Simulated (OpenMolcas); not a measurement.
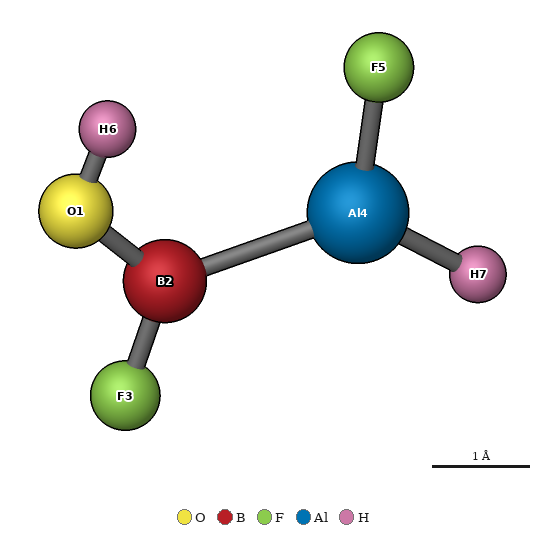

*The structure as given in the input (ball-and-stick view, seen at a tilt; atoms are numbered from 1 in the order of the input). Sticks mark near contacts.*

AlBH$_{2}$OF$_{2}$: single-point calculation (part 1 of 3)

AlBH$_{2}$OF$_{2}$, multiplicity 3, SMILES O[B](F)[AlH][F], computed with B3LYP/6-31G*, UKS (OpenMolcas 26.06).

The geometry is that of the parent species in another charge or spin state. The geometry comes from this level: PBE0-D4/def2-TZVP.

**Output**
```
--- Start Module: gateway ---

                                              &GATEWAY

                       available to each process: 1.9 GB of memory, 1 thread

 Basis Set     1 Label: O.6-31GS
 Basis set is read from library:.
 basistype.tbl is not found

 Basis Set     2 Label: B.6-31GS
 Basis set is read from library:.
 basistype.tbl is not found

 Basis Set     3 Label: F.6-31GS
 Basis set is read from library:.
 basistype.tbl is not found

 Basis Set     4 Label: AL.6-31GS
 Basis set is read from library:.
 basistype.tbl is not found

 Basis Set     5 Label: F.6-31GS
 Basis set is read from library:.
 basistype.tbl is not found

 Basis Set     6 Label: H.6-31GS
 Basis set is read from library:.
 basistype.tbl is not found

++    Symmetry information:
      ---------------------

                    Character Table for C1

                             E
                    a        1  x, y, xy, Rz, z, xz, Ry, yz, Rx, I
--

++    Basis set information:
      ----------------------

      Basis set label: O.6-31GS.........

      Electronic valence basis set:
      ------------------
      Associated Effective Charge   8.000000 au
      Associated Actual Charge      8.000000 au
      Nuclear Model: Point charge

      Shell  nPrim  nBasis  Cartesian Spherical Contaminant
         s      10       3        X
         p       4       2        X
         d       1       1                 X

      Basis set label: B.6-31GS.........

      Electronic valence basis set:
      ------------------
      Associated Effective Charge   5.000000 au
      Associated Actual Charge      5.000000 au
      Nuclear Model: Point charge

      Shell  nPrim  nBasis  Cartesian Spherical Contaminant
         s      10       3        X
         p       4       2        X
         d       1       1                 X

      Basis set label: F.6-31GS.........

      Electronic valence basis set:
      ------------------
      Associated Effective Charge   9.000000 au
      Associated Actual Charge      9.000000 au
      Nuclear Model: Point charge

      Shell  nPrim  nBasis  Cartesian Spherical Contaminant
         s      10       3        X
         p       4       2        X
         d       1       1                 X

      Basis set label: AL.6-31GS.........

      Electronic valence basis set:
      ------------------
      Associated Effective Charge  13.000000 au
      Associated Actual Charge     13.000000 au
      Nuclear Model: Point charge

      Shell  nPrim  nBasis  Cartesian Spherical Contaminant
         s      16       4        X
         p      10       3        X
         d       1       1                 X

      Basis set label: F.6-31GS.........

      Electronic valence basis set:
      ------------------
      Associated Effective Charge   9.000000 au
      Associated Actual Charge      9.000000 au
      Nuclear Model: Point charge

      Shell  nPrim  nBasis  Cartesian Spherical Contaminant
         s      10       3        X
         p       4       2        X
         d       1       1                 X

      Basis set label: H.6-31GS.........

      Electronic valence basis set:
      ------------------
      Associated Effective Charge   1.000000 au
      Associated Actual Charge      1.000000 au
      Nuclear Model: Point charge

      Shell  nPrim  nBasis  Cartesian Spherical Contaminant
         s       4       2        X
--

++    Molecular structure info:
      -------------------------

                    ************************************************
                    **** Cartesian Coordinates / bohr, angstrom ****
                    ************************************************

     Center  Label                x              y              z                     x              y              z
        1      O1               0.873620      -0.314639       3.342926              0.462300      -0.166500       1.769000
        2      B2               0.967162      -1.276699       0.980957              0.511800      -0.675600       0.519100
        3      F3               2.212491      -3.448372       0.745497              1.170800      -1.824800       0.394500
        4      AL4             -0.777622       0.569941      -2.196051             -0.411500       0.301600      -1.162100
        5      F5              -2.178287       3.237290      -1.318651             -1.152700       1.713100      -0.697800
        6      H6              -0.037606       1.251566       3.448750             -0.019900       0.662300       1.825000
        7      H7              -0.944107      -0.147777      -5.089599             -0.499600      -0.078200      -2.693300

                    ***************************************
                    *    InterNuclear Distances / bohr    *
                    ***************************************

               1 O1            2 B2            3 F3            4 AL4           5 F5            6 H6
    1 O1       0.000000
    2 B2       2.552098        0.000000
    3 F3       4.284798        2.514449        0.000000
    4 AL4      5.847165        4.067890        5.808642        0.000000
    5 F5       6.607620        5.963065        8.260613        3.137904        0.000000
    6 H6       1.815084        3.673103        5.870258        5.733761        5.590504        0.000000
    7 H7       8.627830        6.463673        7.409885        2.985877        5.215547        8.699616

               7 H7
    7 H7       0.000000

                    *******************************************
                    *    InterNuclear Distances / angstrom    *
                    *******************************************

               1 O1            2 B2            3 F3            4 AL4           5 F5            6 H6
    1 O1       0.000000
    2 B2       1.350512        0.000000
    3 F3       2.267417        1.330589        0.000000
    4 AL4      3.094187        2.152635        3.073801        0.000000
    5 F5       3.496602        3.155518        4.371328        1.660507        0.000000
    6 H6       0.960501        1.943722        3.106407        3.034176        2.958367        0.000000
    7 H7       4.565651        3.420428        3.921142        1.580058        2.759948        4.603638

               7 H7
    7 H7       0.000000

                    **************************************
                    *    Valence Bond Angles / degree    *
                    **************************************
                          Atom centers                 Phi
                      2 B2       1 O1       6 H6       113.43
                      1 O1       2 B2       3 F3       115.49

           ***************************************************************
           *              Valence Dihedral Angles / degree               *
           ***************************************************************
                    Atom centers                       Phi1     Phi2     Theta
           3 F3       2 B2       1 O1       6 H6        115.49   113.43  -180.00
--

            Nuclear Potential Energy            190.10452967 au

--- Stop Module: gateway /rc=_RC_ALL_IS_WELL_ ---

--- Start Module: seward ---

                                              &SEWARD

                       available to each process: 1.9 GB of memory, 1 thread

               SEWARD will generate:
                  Multipole Moment integrals up to order  2
                  Kinetic Energy integrals
                  Nuclear Attraction integrals (point charge)
                  One-Electron Hamiltonian integrals
                  Velocity integrals
                  Orbital angular momentum around (  0.0351  -0.0703  -0.0801 )
                  Velocity quadrupole around (  0.0351  -0.0703  -0.0801 )
                  Two-Electron Repulsion integrals

                   Integrals are discarded if absolute value <: 1.00E-14
                   Integral cutoff threshold is set to       <: 1.00E-16

            Nuclear Potential Energy            190.10452967 au

      Basis set specifications :
      Symmetry species         a
      Basis functions           78

--- Stop Module: seward /rc=_RC_ALL_IS_WELL_ ---
--- Module seward spent 2 seconds ---

--- Start Module: scf ---

                                                &SCF

                       available to each process: 1.9 GB of memory, 1 thread

++    Input section:
      --------------

      Header of the integral files:

      Cartesian coordinates in angstrom:
      -----------------------------------------------------
      No.  Label        X            Y            Z
      -----------------------------------------------------
       1   O1         0.46230000  -0.16650000   1.76900000
       2   B2         0.51180000  -0.67560000   0.51910000
       3   F3         1.17080000  -1.82480000   0.39450000
       4   AL4       -0.41150000   0.30160000  -1.16210000
       5   F5        -1.15270000   1.71310000  -0.69780000
       6   H6        -0.01990000   0.66230000   1.82500000
       7   H7        -0.49960000  -0.07820000  -2.69330000
      -----------------------------------------------------
      Nuclear repulsion energy =  190.10452967
--

++    Orbital specifications:
      -----------------------

      Symmetry species               1
                                     a
      Frozen orbitals                0
      Start temperature = 0.500
      End temperature   = 0.010
      Temperature Factor= 0.460
      Deleted orbitals               0
      Total number of orbitals      78
      Number of basis functions     78
--

      Molecular charge                           0.000

      Numerical integration parameters
      --------------------------------
      Radial quadrature type:                         MHL
      Size of radial grid:                            99
      Lebedev angular grid:                           41
      Angular grid pruned with the crowding factor:  1.00E+10
                                 and fading factor:  1.00E+01
      Screening threshold for integral computation:   1.00E-11
      Radial quadrature accuracy:                     1.00E-25
      Maximum batch size:                             128
      AO values are stored on disk
      The same grid will be used for all iterations.

      DFT functional specifications
      -----------------------------
      Using Libxc version: 6.2.2
      Please cite the following reference:
      S. Lehtola, C. Steigemann, M. J.T. Oliveira, and M. A.L. Marques.,  SoftwareX 7, 1–5 (2018) doi:10.1016/j.softx.2017.11.002

      * B3LYP

++    Optimization specifications:
      ----------------------------

      SCF Algorithm: Conventional USCF
      D(i)-D(i-1) density differences are used
      Number of density matrices in core                 5
      Maximum number of NDDO SCF iterations            400
      Maximum number of HF SCF iterations              400
      Threshold for SCF energy change             1.00E-10
      Threshold for density matrix                1.00E-07
      Threshold for Fock matrix                   1.00E-07
      Threshold for linear dependence             1.00E-09
      Threshold at which DIIS is turned on        1.50E-01
      Maximum depth in the DIIS procedure                5
      Maximum depth in the BFGS Hessian update          30
      Threshold at which QNR/C2DIIS is turned on  7.50E-02
      Threshold for Norm(delta) (QNR/C2DIIS)      1.00E-05
      All orbitals punched on: UHFORB
--

      Input vectors read from INPORB
      Orbital file label: *Guess orbitals

++ Convergence information
                               UHF B3LYP      iterations: Energy and convergence statistics

Iter     Tot. B3LYP      One-elec.       Two-elec.     Energy      Max Dij or  Max Fij      DNorm      TNorm      AccCon     Time
         Energy          Energy          Energy        Change      Delta Norm                                                in Sec.
   1  -538.221115741 -1160.367054455   432.041409044   0.00E+00    1.60E-01*   5.82E-01*    9.84E+00   1.57E+02   None         2.
   2  -539.564829510 -1175.881392805   446.212033624  -1.34E+00*   4.04E-01*   2.72E-01*    6.73E+00   1.58E+02   EDIIS        2.
   3  -536.711660763 -1157.299341996   430.483151563   2.85E+00*   1.94E-01*   3.08E-01*    4.35E+00   1.57E+02   EDIIS        2.
   4  -542.810784840 -1173.274103657   440.358789147  -6.10E+00*   6.62E-01*   3.17E-01*    5.05E+00   1.58E+02   EDIIS        2.
   5  -537.777116821 -1169.572834462   441.691187971   5.03E+00*   2.53E-01*   1.28E-01*    4.48E+00   1.59E+02   EDIIS        2.
   6  -543.039830576 -1179.083684620   445.939324374  -5.26E+00*   3.67E-01*   1.16E-01*    2.17E+00   1.59E+02   EDIIS        2.
   7  -543.343484905 -1171.761468069   438.313453494  -3.04E-01*   3.43E-01*   8.06E-02*    1.42E+00   1.58E+02   EDIIS        2.
   8  -543.350997491 -1178.296602742   444.841075581  -7.51E-03*   8.97E-02*   3.14E-02*    8.39E-01   1.59E+02   EDIIS        2.

       Fermi aufbau procedure completed!
      nOcc(alpha)=   24
      nOcc(beta) =   22

   9  -543.406551658 -1174.657855900   441.146774571  -5.56E-02*   1.26E-01*   3.00E-02*    2.52E-01   1.58E+02   c2DIIS       2.
  10  -543.400858890 -1175.070140692   441.564752132   5.69E-03*   3.74E-02*   1.95E-02*    3.30E-01   1.58E+02   c2DIIS       2.
  11  -543.411403618 -1175.033585733   441.517652444  -1.05E-02*   2.29E-02*   1.09E-03*    4.98E-02   1.58E+02   QNRc2DIIS    2.
  12  -543.411431373 -1175.014949281   441.498988238  -2.78E-05*   2.27E-02*   1.43E-03*    2.84E-02   1.58E+02   QNRc2DIIS    2.
  13  -543.411456295 -1175.040876524   441.524890559  -2.49E-05*   3.85E-03*   4.17E-04*    2.16E-02   1.58E+02   QNRc2DIIS    2.
  14  -543.411457260 -1175.024896711   441.508909781  -9.65E-07*   2.12E-03*   1.94E-04*    4.88E-03   1.58E+02   QNRc2DIIS    2.
  15  -543.411457885 -1175.029433601   441.513446046  -6.25E-07*   7.99E-04*   5.23E-05*    2.15E-03   1.58E+02   QNRc2DIIS    2.
  16  -543.411457921 -1175.032853141   441.516865550  -3.56E-08*   6.09E-04*   5.77E-05*    1.05E-03   1.58E+02   QNRc2DIIS    2.
  17  -543.411457949 -1175.030264223   441.514276604  -2.81E-08*   1.90E-04*   2.35E-05*    5.88E-04   1.58E+02   QNRc2DIIS    2.
  18  -543.411457955 -1175.030643971   441.514656346  -5.98E-09*   6.73E-05*   4.77E-06*    2.68E-04   1.58E+02   QNRc2DIIS    2.
  19  -543.411457956 -1175.030717766   441.514730140  -7.63E-10*   2.33E-05*   2.73E-06*    7.95E-05   1.58E+02   QNRc2DIIS    2.
  20  -543.411457956 -1175.030687664   441.514700038  -8.16E-11    9.71E-06    1.16E-06*    2.73E-05   1.58E+02   QNRc2DIIS    2.
  21  -543.411457956 -1175.030695942   441.514708316  -1.89E-11    2.37E-06    1.30E-07*    1.19E-05   1.58E+02   QNRc2DIIS    2.
  22  -543.411457956 -1175.030691179   441.514703553  -9.09E-13    5.73E-07    6.67E-08     2.98E-06   1.58E+02   QNRc2DIIS    2.

       Convergence after  22 Iterations
--

 *****************************************************************************************************************************
 *                                             SCF/KS-DFT Program, Final results                                             *
 *                                                       Final Results                                                       *
 *****************************************************************************************************************************

::    Total KS-DFT energy                            -543.4114579559
      One-electron energy                           -1175.0306911787
      Two-electron energy                             441.5147035526
      Nuclear repulsion energy                        190.1045296701
      Kinetic energy (interpolated)                   541.3168527720
      Virial theorem                                    1.0038694624
      Total spin, S(S+1)                                2.0027513868
      Total spin, S                                     1.0009168487
      Max non-diagonal density matrix element           0.0000002494
      Max non-diagonal Fock matrix element              0.0000000184

      All orbitals with orbital energies smaller than  E(LUMO)+0.5 are printed

++    Molecular orbitals:
      -------------------

      Title: UKS-DFT orbitals (alpha)

      Molecular orbitals for symmetry species 1: a
```

Run time: the OpenMolcas run behind this (7 atoms in its input) took 47 s of wall time on one thread of AMD EPYC 7R43 (Zen 3). Launch command: `pymolcas mol.input > mol.log`. The host was shared with other jobs.
